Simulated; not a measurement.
# Structure of LaAgSb₂

LaAgSb₂ in the tetragonal space group P4/nmm, with a = 4.322 Å and c = 10.416 Å. The picture shows the structure after relaxing cell and atoms with PBEsol with D3(BJ) dispersion.

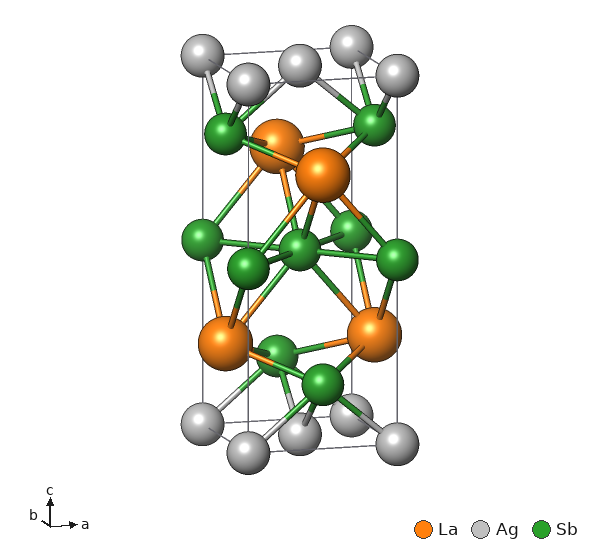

An atom on a face belongs half to this cell, one on an edge a quarter and one at a corner an eighth, since the neighbouring cells share it. That gives:

| element | place | drawn | share of each | atoms |
| --- | --- | --- | --- | --- |
| La | on a face | 4 | 1/2 | 2 |
| Ag | at a corner | 8 | 1/8 | 1 |
| Ag | on a face | 2 | 1/2 | 1 |
| Sb | on an edge | 4 | 1/4 | 1 |
| Sb | on a face | 4 | 1/2 | 2 |
| Sb | inside | 1 | 1 | 1 |

So the cell holds 2 La, 2 Ag and 4 Sb, which is two formula units of LaAgSb₂.

Its volume is 194.51 Å³ and the atoms in it weigh 980.59 u, so the density is 980.59 × 1.6605 / 194.51 = 8.37 g/cm³.

Run time: 39 s on 8 threads of Arm Neoverse V2, shared host (cell relaxation, PBEsol+D3(BJ), LaAgSb2, 8 atoms, k-mesh 8×8×4, cutoff 420 eV).
